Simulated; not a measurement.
## Geometry relaxation of Si8ClO16 (part 2 of 4)

Continued. System: Si8ClO16 (slab, 25 atoms in the cell). Method: DFT LDA, scalar-relativistic, plane waves, PAW, PAW set soft_1, spin-polarised; cutoff 420 eV, 2×2×1 k-mesh, Fermi–Dirac smearing of 0.02 eV, collinear spins. The structure derives from an entry of the Crystallography Open Database. The input holds or restrains some coordinates. It belongs to a series of runs on one base structure; here: end point B relaxed.

Log, continued:
```
relax step  10: F+E_penalty+E_count = -14805.02492883 eV  Δ(F+E_penalty+E_count) = -5.107e-2 eV  max|allowed force component| = 3.882e-1 eV/Å  Δτ_max = 0.2000 Å  (17 SCF iters, dr2 threshold 8.74e-5 eV, accepted)
eigensolver tolerance schedule calibrated: the retry pair's looser diagonalisation under-reported the residual by θ = 0.07 (0.11/decade); ethr = c·dr2/N_el runs at the constant in force after the calibration composes with the one it found (an armed cap, an earlier calibration), c = 8.5e-2
preconditioner: auto → LDOS  [metal: Δε(μ)=0.025 eV  Ē_g=14.401 eV  σ=0.020 eV  W_gap=0.28  n_scr=112 (ndim 8)  ℏωp=13.7 eV  f_vac=0.599  D(μ)=14.31/eV (n_scr^D=72)]
spin=Collinear: LDOS preconditioning applied to the charge; magnetization (m = ρ↑ − ρ↓) channel mixes plain (no charge-response kernel on spin).
relax step  11: F+E_penalty+E_count = -14805.08787057 eV  Δ(F+E_penalty+E_count) = -6.294e-2 eV  max|allowed force component| = 4.252e-1 eV/Å  Δτ_max = 0.1976 Å  (16 SCF iters, dr2 threshold 9.23e-5 eV, accepted)
eigensolver tolerance schedule calibrated: the retry pair's looser diagonalisation under-reported the residual by θ = 0.09 (0.13/decade); ethr = c·dr2/N_el runs at the constant in force after the calibration composes with the one it found (an armed cap, an earlier calibration), c = 6.2e-2
preconditioner: auto → LDOS  [metal: Δε(μ)=0.014 eV  Ē_g=14.378 eV  σ=0.020 eV  W_gap=0.17  n_scr=112 (ndim 8)  ℏωp=13.7 eV  f_vac=0.598  D(μ)=15.92/eV (n_scr^D=74)]
spin=Collinear: LDOS preconditioning applied to the charge; magnetization (m = ρ↑ − ρ↓) channel mixes plain (no charge-response kernel on spin).
relax step  12: F+E_penalty+E_count = -14805.14994474 eV  Δ(F+E_penalty+E_count) = -6.207e-2 eV  max|allowed force component| = 2.948e-1 eV/Å  Δτ_max = 0.1959 Å  (16 SCF iters, dr2 threshold 1.00e-4 eV, accepted)
preconditioner: auto → LDOS  [metal: Δε(μ)=0.032 eV  Ē_g=14.369 eV  σ=0.020 eV  W_gap=0.33  n_scr=112 (ndim 8)  ℏωp=13.7 eV  f_vac=0.598  D(μ)=13.75/eV (n_scr^D=72)]
spin=Collinear: LDOS preconditioning applied to the charge; magnetization (m = ρ↑ − ρ↓) channel mixes plain (no charge-response kernel on spin).
relax step  13: F+E_penalty+E_count = -14805.20570591 eV  Δ(F+E_penalty+E_count) = -5.576e-2 eV  max|allowed force component| = 4.562e-1 eV/Å  Δτ_max = 0.1977 Å  (17 SCF iters, dr2 threshold 4.18e-5 eV, accepted)
preconditioner: auto → LDOS  [metal: Δε(μ)=0.039 eV  Ē_g=14.386 eV  σ=0.020 eV  W_gap=0.38  n_scr=112 (ndim 8)  ℏωp=13.7 eV  f_vac=0.598  D(μ)=12.26/eV (n_scr^D=56)]
spin=Collinear: LDOS preconditioning applied to the charge; magnetization (m = ρ↑ − ρ↓) channel mixes plain (no charge-response kernel on spin).
  greatest PAW one-centre occupation: 0.910 electrons in one spin orbital (limit 2), on the Cl atom at site 24 (counted from 0), in its partial waves of l = 0
relax step  14: F+E_penalty+E_count = -14805.25559282 eV  Δ(F+E_penalty+E_count) = -4.989e-2 eV  max|allowed force component| = 5.612e-1 eV/Å  Δτ_max = 0.1970 Å  (16 SCF iters, dr2 threshold 1.00e-4 eV, accepted)
preconditioner: auto → Resta (q_TF=auto, 1.958 Å⁻¹)  ε∞=1.9  [insulator: Δε(μ)=0.063 eV  Ē_g=14.380 eV  σ=0.020 eV  W_gap=0.59  n_scr=112 (ndim 8)  ℏωp=13.7 eV  f_vac=0.598  D(μ)=12.68/eV (n_scr^D=56)  ε∞_Penn≈1.9  vacuum switching on, ρ_ref=1.5e-2 e/Å³]
spin=Collinear: Resta preconditioning applied to the charge; magnetization (m = ρ↑ − ρ↓) channel mixes plain (no charge-response kernel on spin).
  greatest PAW one-centre occupation: 0.911 electrons in one spin orbital (limit 2), on the Cl atom at site 24 (counted from 0), in its partial waves of l = 0
relax step  15: F+E_penalty+E_count = -14805.31081955 eV  Δ(F+E_penalty+E_count) = -5.523e-2 eV  max|allowed force component| = 5.047e-1 eV/Å  Δτ_max = 0.1962 Å  (14 SCF iters, dr2 threshold 1.00e-4 eV, accepted)
preconditioner: auto → LDOS  [metal: Δε(μ)=0.051 eV  Ē_g=14.392 eV  σ=0.020 eV  W_gap=0.49  n_scr=112 (ndim 8)  ℏωp=13.7 eV  f_vac=0.599  D(μ)=12.59/eV (n_scr^D=56)]
spin=Collinear: LDOS preconditioning applied to the charge; magnetization (m = ρ↑ − ρ↓) channel mixes plain (no charge-response kernel on spin).
relax step  16: F+E_penalty+E_count = -14805.41940796 eV  Δ(F+E_penalty+E_count) = -1.086e-1 eV  max|allowed force component| = 3.568e-1 eV/Å  Δτ_max = 0.2000 Å  (13 SCF iters, dr2 threshold 1.00e-4 eV, accepted)
preconditioner: auto → LDOS  [metal: Δε(μ)=0.017 eV  Ē_g=14.360 eV  σ=0.020 eV  W_gap=0.20  n_scr=112 (ndim 8)  ℏωp=13.7 eV  f_vac=0.600  D(μ)=13.39/eV (n_scr^D=56)]
spin=Collinear: LDOS preconditioning applied to the charge; magnetization (m = ρ↑ − ρ↓) channel mixes plain (no charge-response kernel on spin).
The SCF converged. Along the directions that its mixing steps explored, a Ritz value of the dielectric operator 1 − χ₀K read negative at each of the last 4 readings (its real part and the size of its imaginary part sum to between -0.070 and -0.030).
relax step  17: F+E_penalty+E_count = -14805.64257128 eV  Δ(F+E_penalty+E_count) = -2.232e-1 eV  max|allowed force component| = 7.927e-1 eV/Å  Δτ_max = 0.1920 Å  (51 SCF iters, dr2 threshold 6.36e-5 eV, accepted)
preconditioner: auto → LDOS  [metal: Δε(μ)=0.025 eV  Ē_g=14.392 eV  σ=0.020 eV  W_gap=0.30  n_scr=112 (ndim 8)  ℏωp=13.7 eV  f_vac=0.600  D(μ)=20.65/eV (n_scr^D=110)]
spin=Collinear: LDOS preconditioning applied to the charge; magnetization (m = ρ↑ − ρ↓) channel mixes plain (no charge-response kernel on spin).
relax step  18: F+E_penalty+E_count = -14805.95204213 eV  Δ(F+E_penalty+E_count) = -3.095e-1 eV  max|allowed force component| = 7.090e-1 eV/Å  Δτ_max = 0.1946 Å  (41 SCF iters, accepted)
preconditioner: auto → LDOS  [metal: Δε(μ)=0.026 eV  Ē_g=14.406 eV  σ=0.020 eV  W_gap=0.32  n_scr=112 (ndim 8)  ℏωp=13.7 eV  f_vac=0.601  D(μ)=9.68/eV (n_scr^D=48)]
spin=Collinear: LDOS preconditioning applied to the charge; magnetization (m = ρ↑ − ρ↓) channel mixes plain (no charge-response kernel on spin).
  greatest PAW one-centre occupation: 0.913 electrons in one spin orbital (limit 2), on the Cl atom at site 24 (counted from 0), in its partial waves of l = 0
relax step  19: F+E_penalty+E_count = -14806.36527520 eV  Δ(F+E_penalty+E_count) = -4.132e-1 eV  max|allowed force component| = 1.052e0 eV/Å  Δτ_max = 0.1951 Å  (31 SCF iters, accepted)
preconditioner: auto → Resta (q_TF=auto, 1.958 Å⁻¹)  ε∞=1.9  [insulator: Δε(μ)=0.097 eV  Ē_g=14.484 eV  σ=0.020 eV  W_gap=0.53  n_scr=112 (ndim 8)  ℏωp=13.7 eV  f_vac=0.601  D(μ)=8.40/eV (n_scr^D=26)  ε∞_Penn≈1.9  vacuum switching on, ρ_ref=1.5e-2 e/Å³]
spin=Collinear: Resta preconditioning applied to the charge; magnetization (m = ρ↑ − ρ↓) channel mixes plain (no charge-response kernel on spin).
preconditioner: auto → LDOS  [metal: Δε(μ)=0.038 eV  Ē_g=14.486 eV  σ=0.020 eV  W_gap=0.38  n_scr=112 (ndim 8)  ℏωp=13.7 eV  f_vac=0.602  D(μ)=11.78/eV (n_scr^D=56)]
spin=Collinear: LDOS preconditioning applied to the charge; magnetization (m = ρ↑ − ρ↓) channel mixes plain (no charge-response kernel on spin).
  greatest PAW one-centre occupation: 0.915 electrons in one spin orbital (limit 2), on the Cl atom at site 24 (counted from 0), in its partial waves of l = 0
relax step  20: F+E_penalty+E_count = -14806.86346142 eV  Δ(F+E_penalty+E_count) = -4.982e-1 eV  max|allowed force component| = 1.486e0 eV/Å  Δτ_max = 0.1950 Å  (33 SCF iters, accepted)
preconditioner: auto → LDOS  [metal: Δε(μ)=0.034 eV  Ē_g=14.573 eV  σ=0.020 eV  W_gap=0.36  n_scr=112 (ndim 8)  ℏωp=13.7 eV  f_vac=0.602  D(μ)=16.13/eV (n_scr^D=74)]
spin=Collinear: LDOS preconditioning applied to the charge; magnetization (m = ρ↑ − ρ↓) channel mixes plain (no charge-response kernel on spin).
  greatest PAW one-centre occupation: 0.916 electrons in one spin orbital (limit 2), on the Cl atom at site 24 (counted from 0), in its partial waves of l = 0
relax step  21: F+E_penalty+E_count = -14807.30054176 eV  Δ(F+E_penalty+E_count) = -4.371e-1 eV  max|allowed force component| = 1.379e0 eV/Å  Δτ_max = 0.1949 Å  (32 SCF iters, accepted)
preconditioner: auto → Resta (q_TF=auto, 1.958 Å⁻¹)  ε∞=1.9  [insulator: Δε(μ)=0.088 eV  Ē_g=14.503 eV  σ=0.020 eV  W_gap=0.51  n_scr=112 (ndim 8)  ℏωp=13.6 eV  f_vac=0.603  D(μ)=9.09/eV (n_scr^D=38)  ε∞_Penn≈1.9  vacuum switching on, ρ_ref=1.5e-2 e/Å³]
spin=Collinear: Resta preconditioning applied to the charge; magnetization (m = ρ↑ − ρ↓) channel mixes plain (no charge-response kernel on spin).
  greatest PAW one-centre occupation: 0.918 electrons in one spin orbital (limit 2), on the Cl atom at site 24 (counted from 0), in its partial waves of l = 0
relax step  22: F+E_penalty+E_count = -14807.46131142 eV  Δ(F+E_penalty+E_count) = -1.608e-1 eV  max|allowed force component| = 1.985e0 eV/Å  Δτ_max = 0.1974 Å  (23 SCF iters, accepted)
preconditioner: auto → LDOS  [metal: Δε(μ)=0.025 eV  Ē_g=14.497 eV  σ=0.020 eV  W_gap=0.29  n_scr=112 (ndim 8)  ℏωp=13.6 eV  f_vac=0.603  D(μ)=17.60/eV (n_scr^D=86)]
spin=Collinear: LDOS preconditioning applied to the charge; magnetization (m = ρ↑ − ρ↓) channel mixes plain (no charge-response kernel on spin).
  greatest PAW one-centre occupation: 0.921 electrons in one spin orbital (limit 2), on the Cl atom at site 24 (counted from 0), in its partial waves of l = 0
relax step  23: F+E_penalty+E_count = -14807.66222070 eV  Δ(F+E_penalty+E_count) = -2.009e-1 eV  max|allowed force component| = 7.261e-1 eV/Å  Δτ_max = 0.2000 Å  (29 SCF iters, accepted)
preconditioner: auto → Resta (q_TF=auto, 1.958 Å⁻¹)  ε∞=1.9  [insulator: Δε(μ)=0.111 eV  Ē_g=14.458 eV  σ=0.020 eV  W_gap=0.55  n_scr=112 (ndim 8)  ℏωp=13.6 eV  f_vac=0.603  D(μ)=7.97/eV (n_scr^D=26)  ε∞_Penn≈1.9  vacuum switching on, ρ_ref=1.5e-2 e/Å³]
spin=Collinear: Resta preconditioning applied to the charge; magnetization (m = ρ↑ − ρ↓) channel mixes plain (no charge-response kernel on spin).
preconditioner: auto → LDOS  [metal: Δε(μ)=0.011 eV  Ē_g=14.495 eV  σ=0.020 eV  W_gap=0.14  n_scr=112 (ndim 8)  ℏωp=13.6 eV  f_vac=0.603  D(μ)=18.27/eV (n_scr^D=94)]
spin=Collinear: LDOS preconditioning applied to the charge; magnetization (m = ρ↑ − ρ↓) channel mixes plain (no charge-response kernel on spin).
  greatest PAW one-centre occupation: 0.925 electrons in one spin orbital (limit 2), on the Cl atom at site 24 (counted from 0), in its partial waves of l = 0
relax step  24: F+E_penalty+E_count = -14807.73522793 eV  Δ(F+E_penalty+E_count) = -7.301e-2 eV  max|allowed force component| = 4.521e-1 eV/Å  Δτ_max = 0.1565 Å  (24 SCF iters, accepted)
preconditioner: auto → Resta (q_TF=auto, 1.958 Å⁻¹)  ε∞=1.9  [insulator: Δε(μ)=0.062 eV  Ē_g=14.465 eV  σ=0.020 eV  W_gap=0.51  n_scr=112 (ndim 8)  ℏωp=13.6 eV  f_vac=0.603  D(μ)=10.47/eV (n_scr^D=48)  ε∞_Penn≈1.9  vacuum switching on, ρ_ref=1.5e-2 e/Å³]
spin=Collinear: Resta preconditioning applied to the charge; magnetization (m = ρ↑ − ρ↓) channel mixes plain (no charge-response kernel on spin).
  greatest PAW one-centre occupation: 0.926 electrons in one spin orbital (limit 2), on the Cl atom at site 24 (counted from 0), in its partial waves of l = 0
relax step  25: F+E_penalty+E_count = -14807.77423255 eV  Δ(F+E_penalty+E_count) = -3.900e-2 eV  max|allowed force component| = 2.946e-1 eV/Å  Δτ_max = 0.1455 Å  (19 SCF iters, accepted)
preconditioner: auto → LDOS  [metal: Δε(μ)=0.042 eV  Ē_g=14.659 eV  σ=0.020 eV  W_gap=0.43  n_scr=112 (ndim 8)  ℏωp=13.7 eV  f_vac=0.603  D(μ)=12.69/eV (n_scr^D=56)]
spin=Collinear: LDOS preconditioning applied to the charge; magnetization (m = ρ↑ − ρ↓) channel mixes plain (no charge-response kernel on spin).
  greatest PAW one-centre occupation: 0.927 electrons in one spin orbital (limit 2), on the Cl atom at site 24 (counted from 0), in its partial waves of l = 0
relax step  26: F+E_penalty+E_count = -14807.79201109 eV  Δ(F+E_penalty+E_count) = -1.778e-2 eV  max|allowed force component| = 6.650e-1 eV/Å  Δτ_max = 0.2000 Å  (26 SCF iters, accepted)
preconditioner: auto → LDOS  [metal: Δε(μ)=0.061 eV  Ē_g=14.446 eV  σ=0.020 eV  W_gap=0.46  n_scr=112 (ndim 8)  ℏωp=13.6 eV  f_vac=0.602  D(μ)=9.39/eV (n_scr^D=40)]
spin=Collinear: LDOS preconditioning applied to the charge; magnetization (m = ρ↑ − ρ↓) channel mixes plain (no charge-response kernel on spin).
relax step  27: F+E_penalty+E_count = -14807.81587306 eV  Δ(F+E_penalty+E_count) = -2.386e-2 eV  max|allowed force component| = 1.728e-1 eV/Å  Δτ_max = 0.0843 Å  (23 SCF iters, accepted)
preconditioner: auto → LDOS  [metal: Δε(μ)=0.015 eV  Ē_g=14.453 eV  σ=0.020 eV  W_gap=0.18  n_scr=112 (ndim 8)  ℏωp=13.6 eV  f_vac=0.603  D(μ)=10.78/eV (n_scr^D=56)]
spin=Collinear: LDOS preconditioning applied to the charge; magnetization (m = ρ↑ − ρ↓) channel mixes plain (no charge-response kernel on spin).
relax step  28: F+E_penalty+E_count = -14807.83856966 eV  Δ(F+E_penalty+E_count) = -2.270e-2 eV  max|allowed force component| = 1.047e-1 eV/Å  Δτ_max = 0.1352 Å  (23 SCF iters, accepted)
preconditioner: auto → LDOS  [metal: Δε(μ)=0.056 eV  Ē_g=14.481 eV  σ=0.020 eV  W_gap=0.47  n_scr=112 (ndim 8)  ℏωp=13.6 eV  f_vac=0.603  D(μ)=10.52/eV (n_scr^D=48)]
spin=Collinear: LDOS preconditioning applied to the charge; magnetization (m = ρ↑ − ρ↓) channel mixes plain (no charge-response kernel on spin).
relax step  29: F+E_penalty+E_count = -14807.84109982 eV  Δ(F+E_penalty+E_count) = -2.530e-3 eV  max|allowed force component| = 8.990e-2 eV/Å  Δτ_max = 0.0349 Å  (20 SCF iters, accepted)
preconditioner: auto → LDOS  [metal: Δε(μ)=0.015 eV  Ē_g=14.448 eV  σ=0.020 eV  W_gap=0.18  n_scr=112 (ndim 8)  ℏωp=13.6 eV  f_vac=0.603  D(μ)=9.60/eV (n_scr^D=48)]
spin=Collinear: LDOS preconditioning applied to the charge; magnetization (m = ρ↑ − ρ↓) channel mixes plain (no charge-response kernel on spin).
relax step  30: F+E_penalty+E_count = -14807.84189124 eV  Δ(F+E_penalty+E_count) = -7.914e-4 eV  max|allowed force component| = 1.759e-2 eV/Å  Δτ_max = 0.0177 Å  (17 SCF iters, accepted)
```

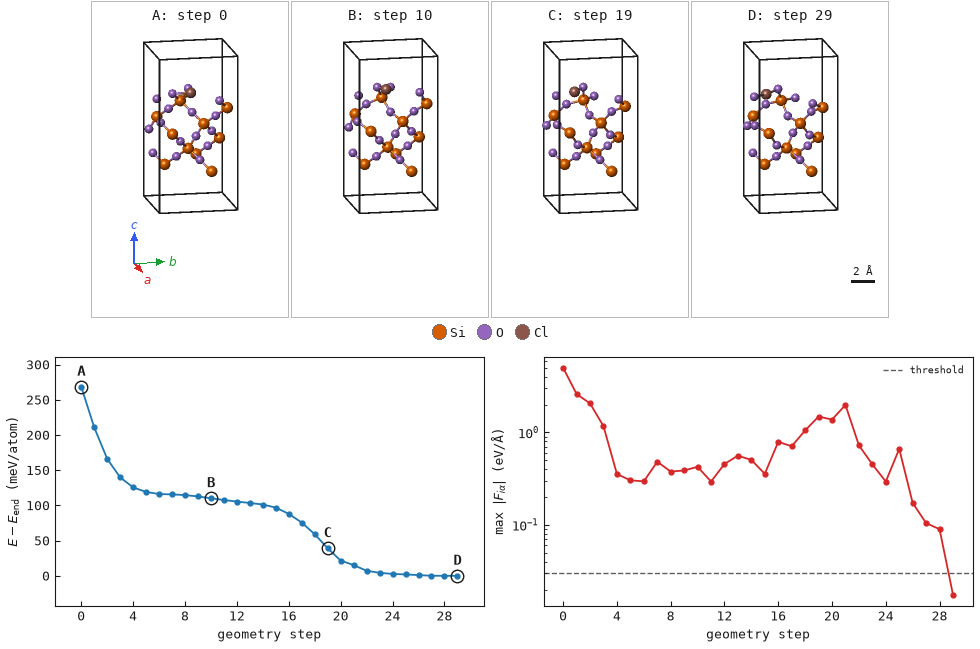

*Frames of the restrained relaxation (ball-and-stick view of the cell of the calculation, with the vacuum cut short (origin shifted), seen slightly off an axis) above the curves, on which the letters mark them (the first geometry is step 0 here and step 1 in the log).*

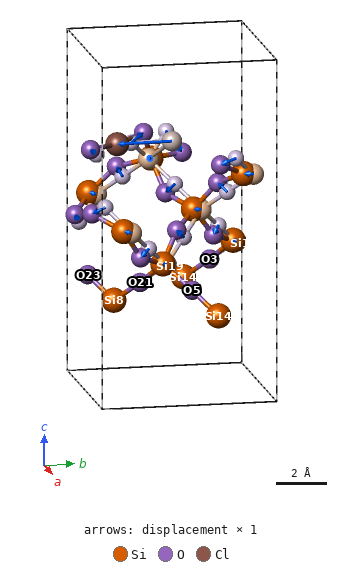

*Start (faint) and end (solid) with the displacements as blue arrows, at true length (ball-and-stick view of the cell of the calculation, with the vacuum cut short (origin shifted), seen slightly off an axis).*

Cl25 moves most: 2.24 Å. By element the largest moves are Cl 2.24 Å, O 1.34 Å, Si 0.51 Å. The cell doesn't change. Distances before and after: O10–Cl25 3.410 → 1.914 Å, O16–O18 2.534 → 1.434 Å, Si7–Cl25 2.183 → 3.099 Å, O12–Cl25 1.752 → 1.914 Å. New near contacts form: O10–Cl25 (3.41 → 1.91 Å), O16–O18 (2.53 → 1.43 Å). Near contacts open: Si7–Cl25 (2.18 → 3.10 Å). Among the angles that change: Si7–O12–Cl25 82.5° → 122.6°, Si2–O17–Si7 180.0° → 144.9°, Si1–O6–Si2 180.0° → 146.1°. Over 29 geometry steps the energy falls by 269 meV per atom. The largest force component left free by the constraints goes from 5 to 0.018 eV/Å. (Atoms are counted from 1 in the order of the input.)

```
NSCF: frozen V_eff on 4 k-points
the band table was solved once a step of the walk had ended and its energy, with any forces and stress, was formed, with the checks that follow a solve (5270 applications of the Hamiltonian). They found nothing against the state; the energy, forces and stress were not computed again (output.eigenvalues in the input reference)
WARN: The output density's exchange-correlation potential varies sharply where the density is thin. Do not read a vacuum level from v_tot or v_xc, or from such a field of the output density. On a cell that repeats whose density bears no net charge and no dipole along the vacuum's axis use v_es (v_loc + v_h of the components); under efield.dipole_correction with no amplitude use v_es + v_field, which holds any external_charges[].barrier, or the levels of the report's work_function block, which leave it out; under a non-zero efield.amplitude the vacuum is tilted and has no level; on a cell that repeats and bears such a dipole with no correction it is tilted too, and efield.dipole_correction with no amplitude gives each side of its ramp a level where efield: is served; in a cell that repeats whose density bears a net charge (total_charge, or a fill off its count) it is curved and has none; of a slab under crystal.periodic whose density bears no net charge use v_es, which has a level on each side, short of where the two are joined; of another it falls or rises all the way out and has none; of a slab beside external_charges read slab_vacuum_level instead, which it has where they leave it neutral. The grid or the basis barely resolves most such structure, and the values can differ between equally converged runs; as a rule a tighter scf.convergence.dr2_threshold does not remove it. Where the density itself ripples (under the LDA too) a higher basis.ecutwfc lessens it. The files hold the spikes' plane waves up to the density's cutoff. Files: v_tot_of_output_density and the like, and their columns of v_z.tsv (output.write_potential); v_xc_of_output_density and the like, and their columns of v_comp_z.tsv (output.write_potential_components). Measured: with its Gaussian average of σ = 0.25 Å subtracted twice, the exchange-correlation potential is over 0.1 eV at 2438 of the grid points where the equally averaged density (valence and model cores) is under 1e-3 e/Å³, and 0.352 eV at the most among them, at an averaged density of 5.4e-5 e/Å³. The input density's (outcome.potential() and, of a run that writes arrays, v_tot and v_xc) is over 0.1 eV, so measured, at 2440 points of its own thin density, 0.352 eV at the most. See output.write_potential in the manual, Limitations
Magnetization: 0.9698 μB (67.9849 up, 67.0151 down)
Absolute magnetization: 1.0150 μB (∫|ρ↑−ρ↓|, with the PAW one-centre terms)
Spin contamination: 0.0010 ħ² per cell (⟨S²⟩ above its minimum at these occupations)
Per-site moments (μB) at R_I (Å): [(0.000571642642203624, 0.6585264687337737), (7.0608984080116e-5, 0.6574373775866796), (0.008187391403391267, 0.6399873642608637), (0.002148774766522541, 0.6564610214758676), (0.00821559737438215, 0.6399873642608636), (0.0009156861746763878, 0.6588658253537995), (-0.000277966124821597, 0.666167870150515), (0.016660899755421524, 0.6399873642608637), (0.005614130887223663, 0.6599440699486631), (0.12525573295084522, 0.664789691886116), (0.0027613633175945862, 0.660607615347726), (0.12217627460374052, 0.666167870150515), (-0.0003471009788429888, 0.664789691886116), (0.012943156746289182, 0.6399873642608636), (0.004486825657405595, 0.6574373775866796), (0.031283086404693, 0.5914529637151297), (0.0012235019709610463, 0.6611398336846056), (0.03577817128633925, 0.5914529637151297), (0.0005648034813464704, 0.6564610214758676), (3.986301911493987e-5, 0.6599440699486631), (0.01118794628363536, 0.6399873642608637), (0.002083627987232103, 0.6585264687337737), (0.01108265705905211, 0.6399873642608637), (0.0012519594868382912, 0.6592418664990225), (0.12895931132338082, 0.7893260016608369)]
Free energy (F): -14807.841891 eV
Harris-Foulkes:  -14807.841891 eV  (|F-HF|=6.86e-9)
Internal energy: -14807.828661 eV  (E = F + TS)
E sigma→0 (E₀):  -14807.835276 eV
Entropy (-TS):   -0.013230 eV (-0.529 meV/atom)
Fermi energy:    -3.361565 eV
```

Time and hardware: the LDA relaxation behind this (25 atoms in its input) needed 9 min of wall time on 4 threads of AMD EPYC 7B13 (Zen 3), with a peak memory of 2.1 GiB. Launch command: `dft run input.yaml --threads 4 --pin off --max-ram 10240MiB --backend cpu --events-out ev --progress --plain --runs-dir out`. The host was shared, so the time is rough. The program was a development build.
